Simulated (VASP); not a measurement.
ELF calculation of Be$_{3}$N$_{2}$

Be$_{3}$N$_{2}$ (5 atoms in the cell), computed with Kohn-Sham DFT of a periodic cell, rev-vdW-DF2, VASP PAW PBE potentials, recommended, no spin polarisation (VASP 6.6.1).

The structure derives from a Materials Project entry.

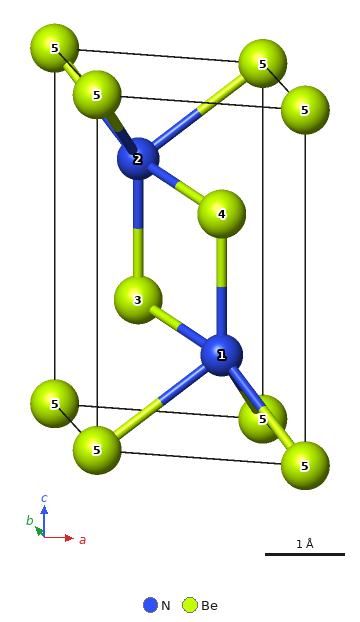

Figure 1. The input geometry (ball-and-stick view of the cell of the calculation, seen slightly off an axis; atoms are numbered from 1 in the order of the input). Near neighbours in the crystal (not all of them lie inside the picture): N has 7 Be at 1.69 to 2.01 Å; Be has 4 N at 1.69 to 1.85 Å; Be has 6 N at 2.01 Å.

INCAR
```
SYSTEM = Be3N2
  PREC = Accurate
  ENCUT = 520
  EDIFF = 1E-6
  ISMEAR = -1
  SIGMA = 0.02
  LREAL = .False.
  LASPH = .True.
  NELM = 60
  ALGO = Normal
  ISIF = 2
  LWAVE = .False.
  LCHARG = .True.
  GGA = MK
  LUSE_VDW = .True.
  AGGAC = 0.0
  PARAM1 = 0.1234
  PARAM2 = 0.711357
  ZAB_VDW = -1.8867
  LELF = .True.
```

KPOINTS
```
regular mesh
0
Gamma
  11 11 6
  0 0 0
```

POSCAR
```
Be3N2
1.0
    2.8177777140      0.0000000000      0.0000000000
   -1.4088888570      2.4402670826      0.0000000000
    0.0000000000      0.0000000000      4.6670220000
N Be
2 3
Cartesian
    1.4088888571      0.8134223608      1.1804858787
   -0.0000000001      1.6268447218      3.4865361213
   -0.0000000001      1.6268447218      1.6351704971
    1.4088888571      0.8134223608      3.0318515029
    0.0000000000      0.0000000000      0.0000000000
```

Run on 1 thread of Intel Xeon (Sapphire Rapids), 64 GiB of memory available, shared host.

Run as:
```bash
cat potpaw_PBE.64/N/POTCAR potpaw_PBE.64/Be/POTCAR > POTCAR
mpirun -np 1 vasp_std > vasp.out
```

OSZICAR
```
N       E                     dE             d eps       ncg     rms          rms(c)
DAV:   1     0.584527516575E+02    0.58453E+02   -0.83040E+03  2024   0.125E+03
DAV:   2    -0.284535090938E+02   -0.86906E+02   -0.79692E+02  3032   0.268E+02
DAV:   3    -0.319583517693E+02   -0.35048E+01   -0.34834E+01  2684   0.566E+01
DAV:   4    -0.320054260400E+02   -0.47074E-01   -0.46985E-01  2624   0.708E+00
DAV:   5    -0.320064668382E+02   -0.10408E-02   -0.10404E-02  2636   0.894E-01    0.932E+00
DAV:   6    -0.293613559829E+02    0.26451E+01   -0.87184E+00  2580   0.228E+01    0.333E+00
DAV:   7    -0.293189492081E+02    0.42407E-01   -0.40226E-01  2620   0.540E+00    0.237E+00
DAV:   8    -0.293060091192E+02    0.12940E-01   -0.66320E-02  2560   0.281E+00    0.381E-01
DAV:   9    -0.293034583414E+02    0.25508E-02   -0.10309E-02  2604   0.959E-01    0.128E-01
DAV:  10    -0.293035771919E+02   -0.11885E-03   -0.54256E-04  2556   0.230E-01    0.627E-02
DAV:  11    -0.293036015048E+02   -0.24313E-04   -0.44391E-05  2548   0.671E-02    0.270E-02
DAV:  12    -0.293036023784E+02   -0.87362E-06   -0.14744E-05  2620   0.325E-02    0.366E-03
DAV:  13    -0.293036023182E+02    0.60225E-07   -0.38449E-07  1676   0.755E-03
   1 F= -.29303602E+02 E0= -.29303602E+02  d E =-.662700E-11
```

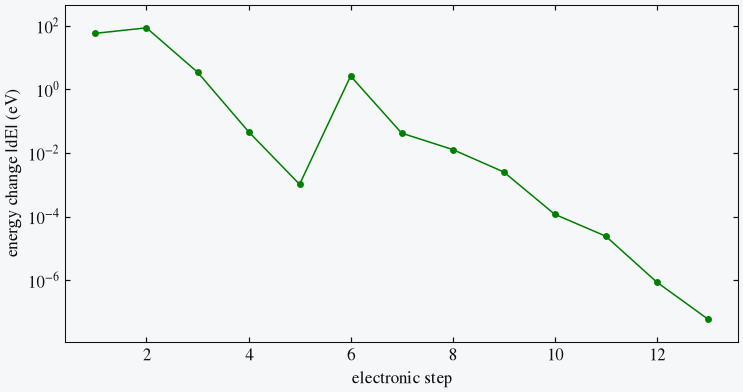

Figure 2. Convergence of the self-consistent field: energy change |dE| against the electronic step. It takes 13 electronic steps. The density is held fixed in the first few steps, and dE rises again when its update begins.

Parts of OUTCAR
```
SYSTEM = Be3N2
   PREC = Accurate
   ENCUT = 520
   EDIFF = 1E-6
   ISMEAR = -1
   LREAL = .False.
   LASPH = .True.
   NELM = 60
   ISIF = 2
   GGA = MK

 ion  position               nearest neighbor table
   1  0.667  0.333  0.253-   3 1.69   3 1.69   3 1.69   4 1.85   5 2.01   5 2.01   5 2.01
   2  0.333  0.667  0.747-   4 1.69   4 1.69   4 1.69   3 1.85   5 2.01   5 2.01   5 2.01
   3  0.333  0.667  0.350-   1 1.69   1 1.69   1 1.69   2 1.85   4 2.14   4 2.14   4 2.14   5 2.31
                             5 2.31   5 2.31
   4  0.667  0.333  0.650-   2 1.69   2 1.69   2 1.69   1 1.85   3 2.14   3 2.14   3 2.14   5 2.31
                             5 2.31   5 2.31
   5  0.000  0.000  0.000-   1 2.01   2 2.01   1 2.01   2 2.01   1 2.01   2 2.01   3 2.31   4 2.31
                             4 2.31   3 2.31   3 2.31   4 2.31

  LATTYP: Found a hexagonal cell.
 ALAT       =     2.8177777140
 C/A-ratio  =     1.6562775611

  Lattice vectors:

 A1 = (   2.8177777140,   0.0000000000,   0.0000000000)
 A2 = (  -1.4088888570,   2.4402670826,   0.0000000000)
 A3 = (   0.0000000000,   0.0000000000,   4.6670220000)

Analysis of symmetry for initial positions (statically):
=====================================================================
 Subroutine PRICEL returns:
 Original cell was already a primitive cell.

 Routine SETGRP: Setting up the symmetry group for a
 hexagonal supercell.

 Subroutine GETGRP returns: Found 12 space group operations
 (whereof 12 operations were pure point group operations)
 out of a pool of 24 trial point group operations.

The static configuration has the point symmetry D_3d.

Analysis of symmetry for dynamics (positions and initial velocities):
=====================================================================
 Subroutine PRICEL returns:
 Original cell was already a primitive cell.

 Routine SETGRP: Setting up the symmetry group for a
 hexagonal supercell.

 Subroutine GETGRP returns: Found 12 space group operations
 (whereof 12 operations were pure point group operations)
 out of a pool of 24 trial point group operations.

The dynamic configuration has the point symmetry D_3d.

 Subroutine INISYM returns: Found 12 space group operations
 (whereof 12 operations are pure point group operations),
 and found     1 'primitive' translations

----------------------------------------------------------------------------------------

                                     Primitive cell

  volume of cell :      32.0911

  direct lattice vectors                    reciprocal lattice vectors
     2.817777714  0.000000000  0.000000000     0.354889598  0.204895605  0.000000000
    -1.408888857  2.440267083  0.000000000     0.000000000  0.409791210  0.000000000
     0.000000000  0.000000000  4.667022000     0.000000000  0.000000000  0.214269399

  length of vectors
     2.817777714  2.817777714  4.667022000     0.409791210  0.409791210  0.214269399

  position of ions in fractional coordinates (direct lattice)
     0.666666667  0.333333333  0.252942000
     0.333333333  0.666666667  0.747058000
     0.333333333  0.666666667  0.350367000
     0.666666667  0.333333333  0.649633000
     0.000000000  0.000000000  0.000000000

  ion indices of the primitive-cell ions
   primitive index   ion index
                 1           1
                 2           2
                 3           3
                 4           4
                 5           5

----------------------------------------------------------------------------------------

 KPOINTS: regular mesh

Automatic generation of k-mesh.
 Grid dimensions read from file:
 generate k-points for:   11   11    6

 Generating k-lattice:

  Cartesian coordinates                     Fractional coordinates (reciprocal lattice)
     0.032262691  0.018626873  0.000000000     0.090909091  0.000000000  0.000000000
     0.000000000  0.037253746  0.000000000     0.000000000  0.090909091  0.000000000
     0.000000000  0.000000000  0.035711567     0.000000000  0.000000000  0.166666667

  Length of vectors
     0.037253746  0.037253746  0.035711567

  Shift w.r.t. Gamma in fractional coordinates (k-lattice)
     0.000000000  0.000000000  0.000000000

 Subroutine IBZKPT returns following result:
 ===========================================

 Found     84 irreducible k-points:

 Following reciprocal coordinates:
            Coordinates               Weight
  0.000000  0.000000  0.000000      1.000000
  0.090909  0.000000  0.000000      6.000000
  0.181818  0.000000  0.000000      6.000000
  0.272727  0.000000  0.000000      6.000000
  0.363636  0.000000  0.000000      6.000000
  0.454545  0.000000  0.000000      6.000000
  0.090909  0.090909  0.000000      6.000000
  0.181818  0.090909  0.000000     12.000000
  0.272727  0.090909  0.000000     12.000000
  0.363636  0.090909  0.000000     12.000000
  0.454545  0.090909  0.000000      6.000000
  0.181818  0.181818  0.000000      6.000000
  0.272727  0.181818  0.000000     12.000000
  0.363636  0.181818  0.000000     12.000000
  0.272727  0.272727  0.000000      6.000000
  0.363636  0.272727  0.000000      6.000000
  0.000000  0.000000  0.166667      2.000000
  0.090909  0.000000  0.166667      6.000000
  0.000000  0.090909  0.166667      6.000000
  0.181818  0.000000  0.166667      6.000000
  0.000000  0.181818  0.166667      6.000000
  0.272727  0.000000  0.166667      6.000000
  0.000000  0.272727  0.166667      6.000000
  0.363636  0.000000  0.166667      6.000000
 [... further k-points ...]
   k-points           NKPTS =     84   k-points in BZ     NKDIM =     84   number of bands    NBANDS=     12
   number of dos      NEDOS =    301   number of ions     NIONS =      5
   total plane-waves  NPLWV =  20736
   dimension x,y,z NGX =    24 NGY =   24 NGZ =   36
   dimension x,y,z NGXF=    48 NGYF=   48 NGZF=   72
   ions per type =               2   3
   NGX,Y,Z   is equivalent  to a cutoff of  14.16, 14.16, 12.82 a.u.
   NGXF,Y,Z  is equivalent  to a cutoff of  28.32, 28.32, 25.65 a.u.
 SYSTEM =  Be3N2
   PREC   = accura    normal or accurate (medium, high low for compatibility)
   ISTART =      0    job   : 0-new  1-cont  2-samecut
   ICHARG =      2    charge: 1-file 2-atom 10-const
   ISPIN  =      1    spin polarized calculation?
   LNONCOLLINEAR =      F non collinear calculations
   LSORBIT =      F    spin-orbit coupling
   LASPH  =      T    aspherical Exc in radial PAW
   ENCUT  =  520.0 eV  38.22 Ry    6.18 a.u.   5.24  5.24  8.68*2*pi/ulx,y,z
   NELM   =     60;   NELMIN=  2; NELMDL= -5     # of ELM steps
   EDIFF  = 0.1E-05   stopping-criterion for ELM
   LREAL  =      F    real-space projection
   EDIFFG = 0.1E-04   stopping-criterion for IOM
   NSW    =      0    number of steps for IOM
   IBRION =     -1    ionic relax: 0-MD 1-quasi-New 2-CG
   NFREE  =      0    steps in history (QN), initial steepest desc. (CG)
   ISIF   =      2    stress and relaxation
   ISYM   =      2    0-nonsym 1-usesym 2-fastsym
   POTIM  = 0.5000    time-step for ionic-motion
   TEBEG  =    0.0;   TEEND  =   0.0 temperature during run
   PSTRESS=    0.0 pullay stress
   NELECT =      16.0000    total number of electrons
   NUPDOWN=      -1.0000    fix difference up-down
   EMIN   =  10.00;   EMAX   =-10.00  energy-range for DOS
   EFERMI =   0.00;   METHOD = LEGACY
   ISMEAR =    -1;   SIGMA  =   0.02  broadening in eV -4-tet -1-fermi 0-gaus
   EFERMI_NEDOS =   21; number of points for ismear=-14 and -15
   IALGO  =     38    algorithm
   IMIX   =      4    mixing-type and parameters
     AMIX     =   0.40;   BMIX     =  1.00
     AMIX_MAG =   1.60;   BMIX_MAG =  1.00
  volume/ion in A,a.u.               =       6.42        43.31
  Fermi-wavevector in a.u.,A,eV,Ry     =   1.298136  2.453121 22.927952  1.685157
  Thomas-Fermi vector in A             =   2.429484
   LORBIT       =      0    0 simple, 1 ext, 2 COOP (PROOUT), +10 PAW based schemes
   GGA     = MK    functional components
   LHFCALC =     F    Hartree Fock is set to
   AEXX    =    0.0000 exact exchange contribution
   IVDW_NL    =     1    kernel type
   BPARAM     = 6.3000
   IVDW    =     0    specifies the selected vdW correction
   LEPSILON=     F    determine dielectric tensor
   LRPA    =     F    only Hartree local field effects (RPA)
 non-spin polarized calculation
  energy-cutoff  :      520.00
  volume of cell :       32.09
 maximum number of plane-waves:       882
 NGX is ok and might be reduce to    24
   NGX = 11   NGY = 11   NGZ = 17

 number of electron      15.9999999 magnetization

 Free energy of the ion-electron system (eV)
  ---------------------------------------------------
  ext. energy  EPLUGINS =         0.00000000
  ---------------------------------------------------
  free energy    TOTEN  =       -29.30360232 eV

  energy without entropy =      -29.30360232  energy(sigma->0) =      -29.30360232

 E-fermi :   7.4064     XC(G=0): -11.7405     alpha+bet :-17.3128

 val. band max:        6.9894615714   @ k =   0.0909   0.0000   0.0000
 cond. band min:      11.3637492253   @ k =   0.0000   0.4545   0.3333
 fundamental gap:      4.3742876538
 Fermi energy:         7.4063871397

 k-point     1 :       0.0000    0.0000    0.0000
  band No.  band energies     occupation
      1     -10.0354      2.00000
      2      -7.4592      2.00000
      3      -1.1855      2.00000
      4       5.5286      2.00000
      5       5.5286      2.00000
      6       6.6290      2.00000
      7       6.6290      2.00000
      8       6.9440      2.00000
      9      13.4653      0.00000
     10      14.2447      0.00000
     11      15.3851      0.00000
     12      15.3851      0.00000

 k-point     2 :       0.0909    0.0000    0.0000
  band No.  band energies     occupation
      1      -9.9147      2.00000
      2      -7.3736      2.00000
      3      -1.0528      2.00000
      4       4.8043      2.00000
      5       5.2100      2.00000
      6       6.1598      2.00000
      7       6.5795      2.00000
      8       6.9895      2.00000
      9      13.7113      0.00000
     10      14.3683      0.00000
     11      15.3324      0.00000
     12      15.7577      0.00000

 k-point     3 :       0.1818    0.0000    0.0000
  band No.  band energies     occupation
      1      -9.5609      2.00000
      2      -7.1388      2.00000
      3      -0.6641      2.00000
      4       3.3192      2.00000
      5       4.5419      2.00000
      6       4.9808      2.00000
      7       6.3444      2.00000
      8       6.8121      2.00000
      9      14.0836      0.00000
     10      14.4422      0.00000
     11      15.3657      0.00000
     12      16.4760      0.00000

 k-point     4 :       0.2727    0.0000    0.0000
  band No.  band energies     occupation
      1      -9.0021      2.00000
      2      -6.8334      2.00000
      3      -0.0613      2.00000
      4       1.7659      2.00000
      5       3.5603      2.00000
      6       3.8645      2.00000
      7       5.9854      2.00000
      8       6.2682      2.00000
      9      13.7951      0.00000
     10      14.6186      0.00000
     11      15.2547      0.00000
     12      16.5080      0.00000

 k-point     5 :       0.3636    0.0000    0.0000
  band No.  band energies     occupation
      1      -8.3082      2.00000
      2      -6.6194      2.00000
      3       0.4678      2.00000
      4       0.7036      2.00000
      5       2.3508      2.00000
      6       3.3493      2.00000
      7       5.4167      2.00000
      8       5.6584      2.00000
      9      13.2674      0.00000
     10      14.5876      0.00000
     11      15.1365      0.00000
     12      16.1097      0.00000

 [... the levels of 18 k-points are left out ...]

 k-point    24 :       0.3636    0.0000    0.1667
  band No.  band energies     occupation
      1      -8.2006      2.00000
      2      -6.8044      2.00000
      3       0.2862      2.00000
      4       1.2858      2.00000
      5       2.1363      2.00000
      6       3.4821      2.00000
      7       5.3768      2.00000
      8       5.4195      2.00000
      9      13.1067      0.00000
     10      14.5601      0.00000
     11      15.9133      0.00000
     12      16.4083      0.00000

 [... further k-points ...]

------------------------ aborting loop because EDIFF is reached ----------------------------------------

  FORCE on cell =-STRESS in cart. coord.  units (eV):
  Direction    XX          YY          ZZ          XY          YZ          ZX
  --------------------------------------------------------------------------------------
  -------------------------------------------------------------------------------------
  Total       -0.1111558     -0.1111558     -0.0336668      0.0000000      0.0000000     -0.0000000
  in kB       -5.5495608     -5.5495608     -1.6808483      0.0000000      0.0000000     -0.0000000
  external PRESSURE =      -4.2599900 kB  Pullay stress =       0.0000000 kB

 VOLUME and BASIS-vectors are now :
 -----------------------------------------------------------------------------
  energy-cutoff  :      520.00
  volume of cell :       32.09
      direct lattice vectors                 reciprocal lattice vectors
     2.817777714  0.000000000  0.000000000     0.354889598  0.204895605  0.000000000
    -1.408888857  2.440267083  0.000000000     0.000000000  0.409791210  0.000000000
     0.000000000  0.000000000  4.667022000     0.000000000  0.000000000  0.214269399

 POSITION                                       TOTAL-FORCE (eV/Angst)
 -----------------------------------------------------------------------------------
      1.40889      0.81342      1.18049        -0.000000      0.000000     -0.022887
     -0.00000      1.62684      3.48654         0.000000     -0.000000      0.022887
     -0.00000      1.62684      1.63517         0.000000     -0.000000     -0.007559
      1.40889      0.81342      3.03185         0.000000      0.000000      0.007559
      0.00000      0.00000      0.00000         0.000000      0.000000      0.000000
 -----------------------------------------------------------------------------------
    total drift:                                0.000000     -0.000000      0.000000

  FREE ENERGIE OF THE ION-ELECTRON SYSTEM (eV)
  ---------------------------------------------------
  free  energy   TOTEN  =       -29.3036023182 eV

  energy  without entropy=      -29.3036023182  energy(sigma->0) =      -29.30360232

Total vdW correction in eV:      1.5931655
```

CONTCAR
```
Be3N2
   1.00000000000000
     2.8177777140000000    0.0000000000000000    0.0000000000000000
    -1.4088888570000000    2.4402670826000001    0.0000000000000000
     0.0000000000000000    0.0000000000000000    4.6670220000000002
  N               Be
     2     3
Direct
     0.6666666666884993    0.3333333333060153    0.2529419999948601
     0.3333333333115007    0.6666666666939847    0.7470580000051399
     0.3333333333115007    0.6666666666939847    0.3503670000055692
     0.6666666666884993    0.3333333333060153    0.6496329999944308
     0.0000000000000000    0.0000000000000000    0.0000000000000000

  0.00000000E+00  0.00000000E+00  0.00000000E+00
  0.00000000E+00  0.00000000E+00  0.00000000E+00
  0.00000000E+00  0.00000000E+00  0.00000000E+00
  0.00000000E+00  0.00000000E+00  0.00000000E+00
  0.00000000E+00  0.00000000E+00  0.00000000E+00
```

Results in brief

| quantity | value |
| --- | --- |
| outcome | converged |
| space group (tolerance 0.01 Å) | P-3m1 (164) |
| electrons treated | 16 |
| free energy | −29.3036 eV |
| Fermi energy of the self-consistent step | 7.406 eV |
| gap on the k-point mesh | 4.37 eV |
| pressure | −0.43 GPa |
| largest force (length of the vector) | 0.023 eV/Å |
| wall time | 42 s |
| peak memory | 0.32 GiB |
